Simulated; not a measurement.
## CH4AlFO: single-point calculation

The run: single-point calculation of CH4AlFO. Method and program: RKS SPW92 (LDA)/def2-TZVPP.

The geometry comes from this level: PBE0-D4/def2-TZVP.

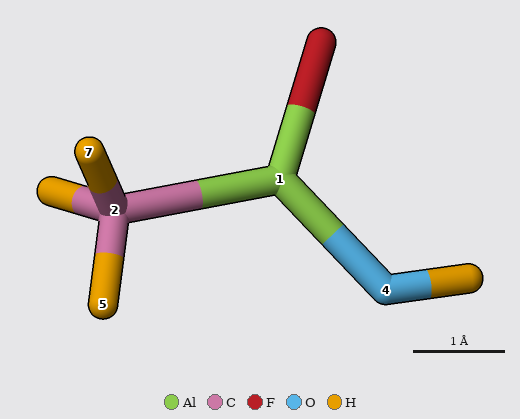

Figure 1. The structure (stick view, seen at a tilt; atoms are numbered from 1 in the order of the input). Sticks mark near contacts. Bond lengths as drawn: Al–C 1.93 Å, Al–F 1.65 Å, Al–O 1.69 Å, C–H 1.09 Å and H–O 0.96 Å.

## Input file
```yaml
crystal:
  periodic: [false, false, false]
  atoms:
    - {symbol: Al, position_ang: [-1.290389, 0.066043, 0.083160]}
    - {symbol: C, position_ang: [-0.728202, -0.124333, -1.752678]}
    - {symbol: F, position_ang: [-1.885042, -1.231098, 0.918627]}
    - {symbol: O, position_ang: [-1.191202, 1.552573, 0.878690]}
    - {symbol: H, position_ang: [-0.357718, 0.819481, -2.157109]}
    - {symbol: H, position_ang: [-1.555774, -0.464917, -2.381243]}
    - {symbol: H, position_ang: [0.065287, -0.871314, -1.843082]}
    - {symbol: H, position_ang: [-1.458633, 1.690540, 1.785680]}
basis:
  gaussian: {orbitals: def2-TZVPP}
hamiltonian: {xc: lda}
```

Launched with:
```bash
dft run in.yaml --threads 8 --pin off --events-out ev --progress --plain --max-ram 19148MiB
```

## The program's output
```
Functional definition: SPW92
  name "SPW92"
  cite "Dirac, Proc. Camb. Phil. Soc. 26, 376 (1930) doi:10.1017/S0305004100016108"
  cite "Slater, Phys. Rev. 81, 385 (1951) doi:10.1103/PhysRev.81.385"
  cite "Perdew & Wang, Phys. Rev. B 45, 13244 (1992) doi:10.1103/PhysRevB.45.13244"
  exchange = slater_x
  correlation = pw_c
992 factors; their error is unknown
mean field evaluation 1: about -12380.6236 eV, gradient 1.0e2 eV
mean field evaluation 2: about -12320.8771 eV, gradient 1.9e2 eV
mean field evaluation 4: about -12398.2964 eV, gradient 1.8e1 eV
mean field evaluation 8: about -12398.9068 eV, gradient 5.8e-2 eV
mean field evaluation 16: about -12398.8969 eV, gradient 4.1e-5 eV
mean field -12398.89691364 eV, -455.6510573020 hartree, gradient 4.1e-5 eV, S^2 0.000000; 0 other end points of the search recorded, 0 dependent functions left out
reference -12398.89695384 eV, -455.6510587794 hartree; 20, 20 occupied and 171, 171 virtual orbitals, 992 factors
Total energy: -12398.89695384 eV, -455.6510587794 hartree
```

## Results in brief

```tsv
quantity	value
outcome	converged
total energy	−12398.8970 eV
SCF solution under orbital rotations	stable
hardware	8 threads of Arm Neoverse V1, 23 GiB of memory available, shared host
peak memory	0.52 GiB
```

The run behind this (8 atoms in its input) needed 0.5 s of wall time on 8 threads of Arm Neoverse V1. The machine was shared with other jobs. The program was a development build.
